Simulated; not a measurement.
CCl2I (charge +1): single-point calculation

- system: CCl2I, charge +1
- method: RKS B3LYP-D4/def2-TZVPP

The geometry comes from this level: PBE0-D4/def2-TZVP.

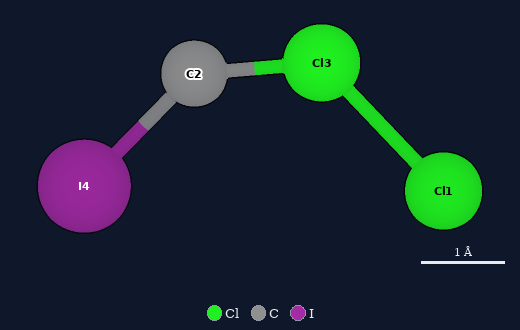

The structure (ball-and-stick view, seen at a tilt; atoms are numbered from 1 in the order of the input). Bond lengths as drawn: Cl–Cl 2.15 Å, C–Cl 1.56 Å and C–I 1.94 Å.

Summary:

| quantity | value |
| --- | --- |
| outcome | converged |
| total energy | −34175.1125 eV |
| mean-field energy | −34174.8853 eV |
| dispersion energy | −0.2272 eV |
| SCF solution under orbital rotations | stable |
| hardware | 2 threads of AMD EPYC, 11 GiB of memory available, shared host |
| wall time | 3.6 s (CPU time 6.7 s) |
| peak memory | 0.33 GiB |

Input file:
```yaml
crystal:
  periodic: [false, false, false]
  atoms:
    - {symbol: Cl, position_ang: [0.157343, -2.882052, 1.306681]}
    - {symbol: C, position_ang: [0.135834, -0.293023, -0.802222]}
    - {symbol: Cl, position_ang: [0.820838, -1.585401, -0.274427]}
    - {symbol: I, position_ang: [-1.439454, 0.777908, -0.455060]}
basis:
  gaussian: {orbitals: def2-TZVPP}
total_charge: 1
hamiltonian: {xc: {name: B3LYP}, dispersion: d4}
```

Command:
```bash
dft run in.yaml --threads 2 --pin off --events-out ev --progress --plain --max-ram 4352MiB
```

Log:
```
Functional definition: B3LYP
  name "B3LYP"
  cite "Stephens, Devlin, Chabalowski & Frisch, J. Phys. Chem. 98, 11623 (1994) doi:10.1021/j100096a001"
  cite "Becke, Phys. Rev. A 38, 3098 (1988) doi:10.1103/PhysRevA.38.3098"
  cite "Lee, Yang & Parr, Phys. Rev. B 37, 785 (1988) doi:10.1103/PhysRevB.37.785"
  cite "Vosko, Wilk & Nusair, Can. J. Phys. 58, 1200 (1980) doi:10.1139/p80-159"
  parameter a0 = 0.2
  parameter ax = 0.72
  parameter ac = 0.81
  exchange = (1 - a0 - ax)*slater_x + ax*b88_x + a0*exact_x
  correlation = (1 - ac)*vwn_rpa_c + ac*lyp_c
1217 factors; their error is unknown
mean field evaluation 1: about -34161.1835 eV, gradient 7.1e1 eV
mean field evaluation 2: about -34122.4733 eV, gradient 1.3e2 eV
mean field evaluation 4: about -34169.9695 eV, gradient 4.1e1 eV
mean field evaluation 8: about -34174.6091 eV, gradient 2.0e-1 eV
mean field evaluation 16: about -34174.8851 eV, gradient 6.8e-4 eV
mean field -34174.88509656 eV, -1255.9038627295 hartree, gradient 6.5e-5 eV, S^2 0.000000; 0 other end points of the search recorded, 0 dependent functions left out
reference -34174.88533923 eV, -1255.9038716473 hartree; 32, 32 occupied and 133, 133 virtual orbitals, 1217 factors
Total energy: -34175.11251589 eV, -1255.9122202356 hartree
```
